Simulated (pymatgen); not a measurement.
# MoSbOF₉: powder lines when the lattice is scaled

MoSbOF₉ in the monoclinic space group P2₁/c, a = 7.470 Å, b = 10.400 Å, c = 11.842 Å and β = 125.9°. Kinematic patterns for Cu Kα radiation (1.5418 Å), computed for this cell and for copies with all axes scaled by −2.0 % and +0.5 %.

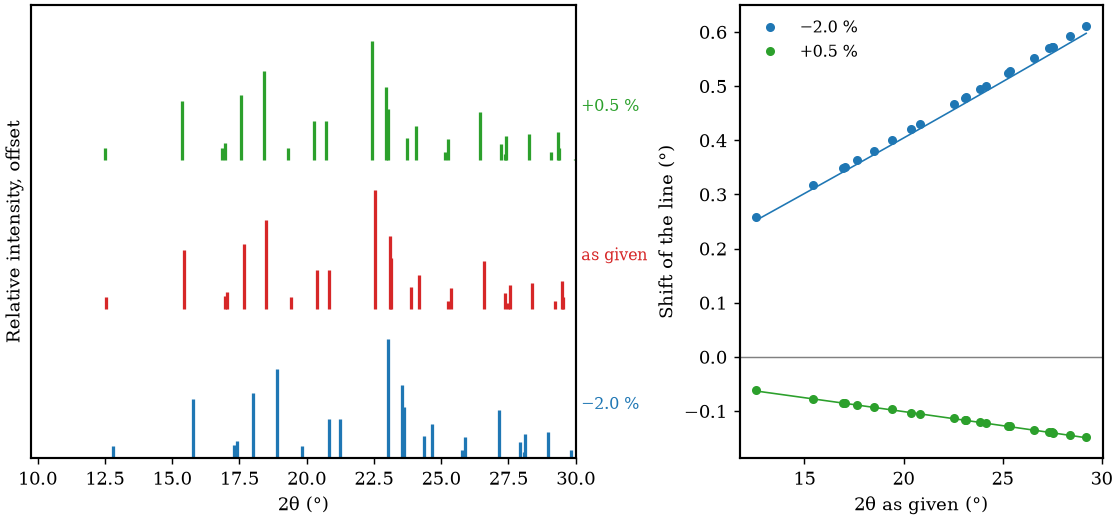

When every axis shrinks by 2.0 %, (011) at 12.55° moves by 0.26° and (013) at 29.22° by 0.61°. Differentiating Bragg's law gives Δ(2θ) = −2 tan θ · Δd/d (the curves on the right), so the same strain shifts lines at high angles most. That's why lattice constants are best taken from them.

Measured cost of the runs behind these results (pymatgen, X-ray powder pattern, SbMoOF9): 3 runs, 2.9 to 3 s each, on 1 thread of Arm Neoverse N1, shared host.
